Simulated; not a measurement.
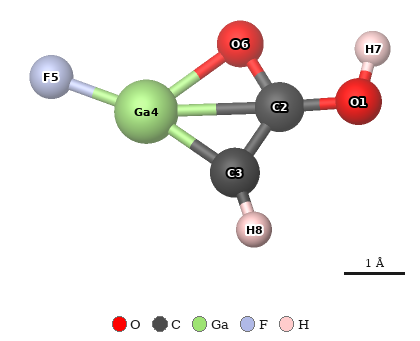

Fig. 1: The structure as given in the input (ball-and-stick view, seen at a tilt; atoms are numbered from 1 in the order of the input). Sticks mark near contacts.

Run report: C$_{2}$H$_{2}$FGaO$_{2}$, molecular dynamics (part 1 of 2)

System: C$_{2}$H$_{2}$FGaO$_{2}$.
Method: RKS r2SCAN/def2-SVP.

The geometry comes from this level: PBE0-D4/def2-TZVP. Figures and captions count atoms from 1; the log counts them from 0 in places.

## Input
```yaml
crystal:
  periodic: [false, false, false]
  atoms:
    - {symbol: O, position_ang: [-0.807160, 0.413754, -1.731205]}
    - {symbol: C, position_ang: [-0.266425, 0.153189, -0.550879]}
    - {symbol: C, position_ang: [0.377573, -1.009549, -0.198156]}
    - {symbol: Ga, position_ang: [0.621790, -0.209534, 1.468465]}
    - {symbol: F, position_ang: [1.049388, 0.148878, 3.098964]}
    - {symbol: O, position_ang: [-0.353112, 1.095700, 0.372633]}
    - {symbol: H, position_ang: [-1.183666, 1.301904, -1.679887]}
    - {symbol: H, position_ang: [0.561601, -1.894363, -0.779945]}
basis:
  gaussian: {orbitals: def2-SVP}
hamiltonian: {xc: {name: r2SCAN}}
md: {timestep: 0.5 fs, n_steps: 20, ensemble: nvt_langevin, temperature: 500, initial_velocities: maxwell_boltzmann, friction: 0.01, seed: 172}
```

Machine: 4 threads of Arm Neoverse V2, 23 GiB of memory available, shared host.

Launched with:
```bash
dft run in.yaml --threads 4 --pin off --events-out ev --progress --plain --max-ram 10444MiB
```

## What the program printed
```
Functional definition: r2SCAN
  name "r2SCAN"
  cite "Furness, Kaplan, Ning, Perdew & Sun, J. Phys. Chem. Lett. 11, 8208 (2020) doi:10.1021/acs.jpclett.0c02405"
  cite "Furness, Kaplan, Ning, Perdew & Sun, J. Phys. Chem. Lett. 11, 9248 (2020) doi:10.1021/acs.jpclett.0c03077"
  parent r2scan
  parameter k0 = 0.174
  parameter k1 = 0.065
  parameter a1 = 4.9479
  exchange = r2scan_x(k0 = k0, k1 = k1, a1 = a1)
  correlation = r2scan_c
1221 factors; their error is unknown
mean field evaluation 1: about -61266.0057 eV, gradient 7.8e1 eV
mean field evaluation 2: about -61226.6206 eV, gradient 1.4e2 eV
mean field evaluation 4: about -61277.6527 eV, gradient 1.4e1 eV
mean field evaluation 8: about -61278.0043 eV, gradient 2.4e-1 eV
mean field evaluation 16: about -61277.9471 eV, gradient 1.6e-3 eV
mean field -61277.94714458 eV, -2251.9230218788 hartree, gradient 1.9e-5 eV, S^2 0.000000; 0 other end points of the search recorded, 0 dependent functions left out
the calculation of the forces begins
reference -61277.94715610 eV, -2251.9230223023 hartree; 35, 35 occupied and 77, 77 virtual orbitals, 1221 factors
md step     0: t =     0.00 fs  T =   437.5 K  F+E_penalty+E_count = -61277.94714458 eV  E_kin = 0.452410 eV  (31 SCF iters)
these checks for a lower state are left out or cut short: starts, cluster_reference, orbital_swaps, neighbouring_geometries, increment
1221 factors; their error is unknown
mean field -61277.93419780 eV, -2251.9225460935 hartree, gradient 2.4e-5 eV, S^2 0.000000; 0 other end points of the search recorded, 0 dependent functions left out
[... from here on the field's lines of each further geometry are left out, up to the last ...]
md step     1: t =     0.50 fs  T =   419.7 K  F+E_penalty+E_count = -61277.93419780 eV  E_kin = 0.434014 eV  (32 SCF iters)
md step     2: t =     1.00 fs  T =   417.5 K  F+E_penalty+E_count = -61277.91374972 eV  E_kin = 0.431701 eV  (32 SCF iters)
md step     3: t =     1.50 fs  T =   433.9 K  F+E_penalty+E_count = -61277.89376383 eV  E_kin = 0.448681 eV  (32 SCF iters)
md step     4: t =     2.00 fs  T =   436.8 K  F+E_penalty+E_count = -61277.88112646 eV  E_kin = 0.451710 eV  (32 SCF iters)
md step     5: t =     2.50 fs  T =   430.1 K  F+E_penalty+E_count = -61277.87734218 eV  E_kin = 0.444787 eV  (32 SCF iters)
md step     6: t =     3.00 fs  T =   440.2 K  F+E_penalty+E_count = -61277.87926682 eV  E_kin = 0.455173 eV  (32 SCF iters)
md step     7: t =     3.50 fs  T =   425.4 K  F+E_penalty+E_count = -61277.88067454 eV  E_kin = 0.439945 eV  (32 SCF iters)
md step     8: t =     4.00 fs  T =   418.2 K  F+E_penalty+E_count = -61277.87749687 eV  E_kin = 0.432435 eV  (32 SCF iters)
md step     9: t =     4.50 fs  T =   412.5 K  F+E_penalty+E_count = -61277.86722278 eV  E_kin = 0.426512 eV  (31 SCF iters)
md step    10: t =     5.00 fs  T =   393.1 K  F+E_penalty+E_count = -61277.84972200 eV  E_kin = 0.406532 eV  (32 SCF iters)
md step    11: t =     5.50 fs  T =   370.4 K  F+E_penalty+E_count = -61277.82694774 eV  E_kin = 0.382981 eV  (32 SCF iters)
md step    12: t =     6.00 fs  T =   345.4 K  F+E_penalty+E_count = -61277.80038437 eV  E_kin = 0.357221 eV  (32 SCF iters)
md step    13: t =     6.50 fs  T =   316.0 K  F+E_penalty+E_count = -61277.77331099 eV  E_kin = 0.326805 eV  (32 SCF iters)
md step    14: t =     7.00 fs  T =   301.7 K  F+E_penalty+E_count = -61277.75097546 eV  E_kin = 0.311993 eV  (32 SCF iters)
md step    15: t =     7.50 fs  T =   305.6 K  F+E_penalty+E_count = -61277.73492375 eV  E_kin = 0.316052 eV  (32 SCF iters)
md step    16: t =     8.00 fs  T =   279.4 K  F+E_penalty+E_count = -61277.72583387 eV  E_kin = 0.288888 eV  (32 SCF iters)
md step    17: t =     8.50 fs  T =   263.9 K  F+E_penalty+E_count = -61277.72250156 eV  E_kin = 0.272902 eV  (32 SCF iters)
md step    18: t =     9.00 fs  T =   266.8 K  F+E_penalty+E_count = -61277.72032562 eV  E_kin = 0.275934 eV  (32 SCF iters)
md step    19: t =     9.50 fs  T =   279.8 K  F+E_penalty+E_count = -61277.71631487 eV  E_kin = 0.289291 eV  (32 SCF iters)
the calculation of the forces begins
reference -61277.70905570 eV, -2251.9142722741 hartree; 35, 35 occupied and 77, 77 virtual orbitals, 1221 factors
1221 factors; their error is unknown
mean field evaluation 192: about -61277.7682 eV, gradient 6.5e-2 eV
mean field -61277.70904415 eV, -2251.9142718494 hartree, gradient 2.4e-5 eV, S^2 0.000000; 1 other end points of the search recorded, 0 dependent functions left out
the calculation of the forces begins
reference -61277.70905570 eV, -2251.9142722741 hartree; 35, 35 occupied and 77, 77 virtual orbitals, 1221 factors
md step    20: t =    10.00 fs  T =   279.4 K  F+E_penalty+E_count = -61277.70904415 eV  E_kin = 0.288876 eV  (32 SCF iters)
```

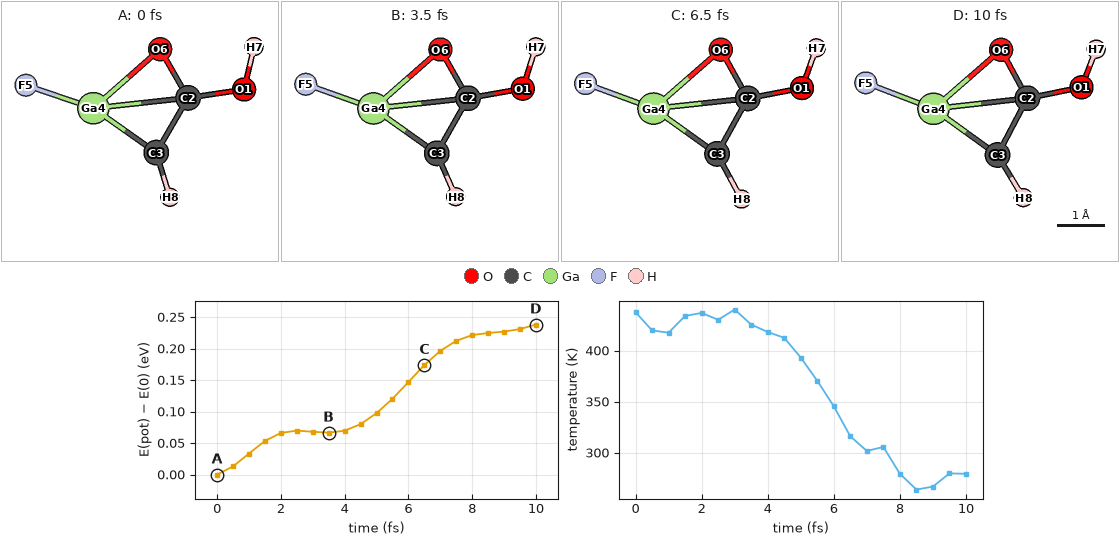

Fig. 2: Frames of the molecular dynamics (ball-and-stick, seen at a tilt) above the curves, on which the letters mark them. The trajectory kept here has 21 frames over 10 fs. The temperature starts at 438 K, ranges from 264 to 440 K and averages 309 K over the second half. The potential energy ends 0.238 eV above its first value. After an unweighted best fit of the last frame on the first, the root-mean-square displacement is 0.13 Å.

```
Total energy: -61277.70905570 eV, -2251.9142722741 hartree
Atom 0 at    -0.788417     0.466721    -1.692647 Å, force    -0.680117    -0.340092    -0.952541 eV/Å
Atom 1 at    -0.283822     0.144171    -0.523368 Å, force    -0.228975    -0.079153    -0.193002 eV/Å
Atom 2 at     0.378148    -1.043489    -0.220905 Å, force    -0.387783     0.538021    -0.047059 eV/Å
Atom 3 at     0.645969    -0.207106     1.442439 Å, force    -0.006763    -0.165347     1.299109 eV/Å
Atom 4 at     1.017685     0.193724     3.131909 Å, force    -0.123237    -0.280583    -1.144517 eV/Å
Atom 5 at    -0.438419     1.060415     0.398900 Å, force     0.571274     0.311071     0.895680 eV/Å
Atom 6 at    -1.439458     1.170757    -1.523770 Å, force     0.252818     0.118031    -0.112835 eV/Å
Atom 7 at     0.246289    -1.929721    -0.843800 Å, force     0.602783    -0.101948     0.255165 eV/Å
Dipole moment:    -0.156421    -0.060077    -0.196803 e Å
```

## Trajectory as extended XYZ (Å, eV, eV/Å), 21 frames, from step=0 to step=20
```
8
Properties=species:S:1:pos:R:3:forces:R:3 step=0 time_fs=0.0 energy=-61277.94714 temperature=437.5
O    -0.8072    0.4138   -1.7312    0.0206  -0.2387  -0.2377
C    -0.2664    0.1532   -0.5509   -0.2067   0.3895  -0.0926
C     0.3776   -1.0095   -0.1982    0.2366  -0.2685   0.3255
Ga    0.6218   -0.2095    1.4685    0.0332  -0.1322  -0.0710
F     1.0494    0.1489    3.0990    0.0461   0.0495   0.1892
O    -0.3531    1.0957    0.3726   -0.1037   0.2948   0.0758
H    -1.1837    1.3019   -1.6799   -0.0997   0.2550   0.0380
H     0.5616   -1.8944   -0.7799    0.0736  -0.3494  -0.2272
8
Properties=species:S:1:pos:R:3:forces:R:3 step=1 time_fs=0.5 energy=-61277.93420 temperature=419.7
O    -0.8042    0.4171   -1.7289   -0.0025  -0.3334  -0.3419
C    -0.2675    0.1516   -0.5502   -0.1736   0.4264   0.0086
C     0.3787   -1.0116   -0.2003    0.0854   0.3421   0.6656
Ga    0.6227   -0.2098    1.4672    0.0299  -0.1296  -0.0194
F     1.0485    0.1509    3.1003    0.0336   0.0292   0.1147
O    -0.3568    1.0940    0.3747   -0.0675   0.2451   0.0806
H    -1.1988    1.2953   -1.6724   -0.1167   0.3285   0.0539
H     0.5398   -1.8834   -0.7790    0.2114  -0.9084  -0.5622
8
Properties=species:S:1:pos:R:3:forces:R:3 step=2 time_fs=1.0 energy=-61277.91375 temperature=417.5
O    -0.8016    0.4203   -1.7264   -0.0713  -0.3268  -0.4467
C    -0.2688    0.1498   -0.5494   -0.1536   0.4862   0.0976
C     0.3796   -1.0133   -0.2027   -0.0189   0.8640   0.9786
Ga    0.6237   -0.2100    1.4659    0.0239  -0.1267   0.0293
F     1.0476    0.1531    3.1017    0.0221   0.0091   0.0416
O    -0.3606    1.0923    0.3767   -0.0283   0.1963   0.0920
H    -1.2141    1.2907   -1.6650   -0.0871   0.2966   0.0670
H     0.5183   -1.8750   -0.7787    0.3132  -1.3987  -0.8594
8
Properties=species:S:1:pos:R:3:forces:R:3 step=3 time_fs=1.5 energy=-61277.89376 temperature=433.9
O    -0.7992    0.4236   -1.7236   -0.1864  -0.2330  -0.5598
C    -0.2699    0.1482   -0.5484   -0.1518   0.5555   0.1739
C     0.3805   -1.0147   -0.2050   -0.0707   1.2170   1.1925
Ga    0.6248   -0.2101    1.4645    0.0176  -0.1238   0.0846
F     1.0465    0.1554    3.1031    0.0114  -0.0109  -0.0313
O    -0.3647    1.0903    0.3787    0.0144   0.1604   0.1148
H    -1.2306    1.2877   -1.6592   -0.0048   0.1674   0.0830
H     0.4968   -1.8707   -0.7799    0.3703  -1.7326  -1.0576
8
Properties=species:S:1:pos:R:3:forces:R:3 step=4 time_fs=2.0 energy=-61277.88113 temperature=436.8
O    -0.7971    0.4269   -1.7206   -0.3235  -0.1100  -0.6865
C    -0.2712    0.1471   -0.5476   -0.1503   0.6043   0.2518
C     0.3809   -1.0157   -0.2068   -0.0767   1.3393   1.2523
Ga    0.6259   -0.2101    1.4630    0.0146  -0.1178   0.1624
F     1.0450    0.1581    3.1048   -0.0010  -0.0326  -0.1135
O    -0.3692    1.0881    0.3806    0.0550   0.1499   0.1479
H    -1.2465    1.2855   -1.6543    0.0965   0.0122   0.0981
H     0.4758   -1.8710   -0.7823    0.3853  -1.8454  -1.1125
8
Properties=species:S:1:pos:R:3:forces:R:3 step=5 time_fs=2.5 energy=-61277.87734 temperature=430.1
O    -0.7951    0.4300   -1.7174   -0.4604   0.0084  -0.8167
C    -0.2723    0.1463   -0.5467   -0.1590   0.6441   0.3189
C     0.3811   -1.0164   -0.2085   -0.0473   1.2294   1.1686
Ga    0.6271   -0.2100    1.4614    0.0139  -0.1079   0.2555
F     1.0435    0.1608    3.1068   -0.0153  -0.0556  -0.2037
O    -0.3739    1.0860    0.3821    0.0982   0.1505   0.1909
H    -1.2616    1.2832   -1.6494    0.1963  -0.1316   0.1094
H     0.4554   -1.8756   -0.7866    0.3736  -1.7372  -1.0229
8
Properties=species:S:1:pos:R:3:forces:R:3 step=6 time_fs=3.0 energy=-61277.87927 temperature=440.2
O    -0.7933    0.4329   -1.7145   -0.5652   0.0747  -0.9352
C    -0.2730    0.1457   -0.5457   -0.1890   0.6873   0.3603
C     0.3814   -1.0168   -0.2100   -0.0030   0.9293   0.9637
Ga    0.6282   -0.2099    1.4596    0.0161  -0.0935   0.3637
F     1.0422    0.1633    3.1089   -0.0312  -0.0798  -0.3004
O    -0.3790    1.0841    0.3834    0.1458   0.1532   0.2418
H    -1.2763    1.2794   -1.6443    0.2721  -0.2229   0.1203
H     0.4356   -1.8833   -0.7934    0.3543  -1.4483  -0.8141
```

Time and hardware: the run behind this (8 atoms in its input) needed 41 s of wall time on 4 threads of Arm Neoverse V2. The machine was shared, and the program was a development build.
